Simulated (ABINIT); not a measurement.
Two runs on NaF (Villiaumite).

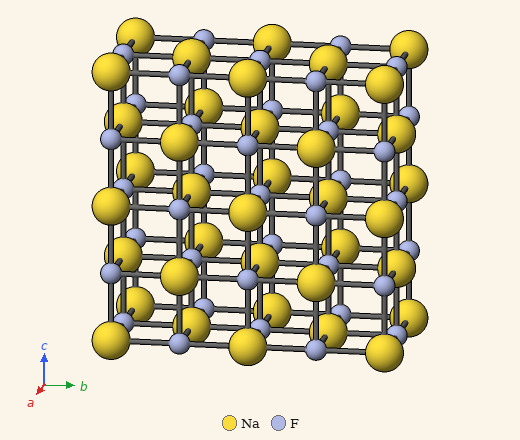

The structure (sodium yellow, fluorine light blue). 1×2×2 conventional cells are drawn. Some periodic images of atoms are drawn too.

```xyz
2
Lattice="0.0000 2.3200 2.3200 2.3200 0.0000 2.3200 2.3200 2.3200 0.0000" Properties=species:S:1:pos:R:3 pbc="T T T"
Na    0.0000    0.0000    0.0000
F     2.3200    2.3200    2.3200
```

The cell and positions come from the Crystallography Open Database and are kept as given unless a step says otherwise.

The first (ABINIT, G0W0 on PBEsol, norm-conserving files, 4×4×4 mesh, 26 bands, screening to 108.8 eV, Godby-Needs plasmon pole) moved the gap on the mesh from 6.18 eV to 10.56 eV.

Question: What gap does the second give (ABINIT, QSGW on PBEsol, norm-conserving files, 4×4×4 mesh, 26 bands, screening to 108.8 eV, Godby-Needs plasmon pole, carried to self-consistency)?

12.67 eV, that is +2.11 eV from the first. Updating levels and orbitals weakens the screening, and without vertex terms the gap overshoots.

The 4×4×4 mesh is coarse for this cell, which bears on the long-range parts of exchange and screening.

In the updated screening the q = 0 part is built from Kohn-Sham bands under a rigid shift, the other q from the quasiparticle levels.

Wall times in the study that this comes from, which may hold more runs than are used here (ABINIT, PBEsol, NaF, 2 atoms, cutoff 38 Ha), all on 4 MPI ranks of Arm Neoverse V1, shared host:

| run | k-mesh | bands | screening cutoff | frequencies | runs | wall time |
| --- | --- | --- | --- | --- | --- | --- |
| SCF | 8×8×8 | – | – | – | 1 | 8.2 s |
| states at fixed density | 4×4×4 | 30 | – | – | 1 | 3.4 s |
| screening | 4×4×4 | 26 | 4 Ha | plasmon pole | 1 | 3.7 s |
| G0W0 self-energy | 4×4×4 | 26 | 4 Ha | plasmon pole | 1 | 2.3 s |
| QSGW self-energy, one cycle | 4×4×4 | 26 | 4 Ha | plasmon pole | 9 | 24 to 25 s each |
| screening, one cycle | 4×4×4 | 26 | 4 Ha | plasmon pole | 14 | 2.2 to 3.6 s each |

Each time is that of one step. Some steps read the files of earlier runs, which need not all be listed here.

[Paths, hosts, dates, memory and timing lines, banners, echoed tables and standing remarks are left out of the program output.]

[Logs are printed without paths, hosts, clocks, repeated set-up lines and the standing remarks that a program may print on its own settings, such as how far it seeks lower states.]

[Runs of the session that timed out or met a known fault of the program may be left out.]

[Hosts, paths, dates, database ids (printed as entryN), source tags and the programs' standing remarks are cut or masked in the printed files.]

[G0W0 gaps are taken among the corrected bands and points alone; a level outside them can change the order at an edge.]

[Where the unnamed code stands beside ABINIT at settings called matched, ABINIT's density can come from a denser mesh and the files from another edition; pairs whose starting gaps differed by over 0.03 eV were left out, so agreement reads better than it is.]
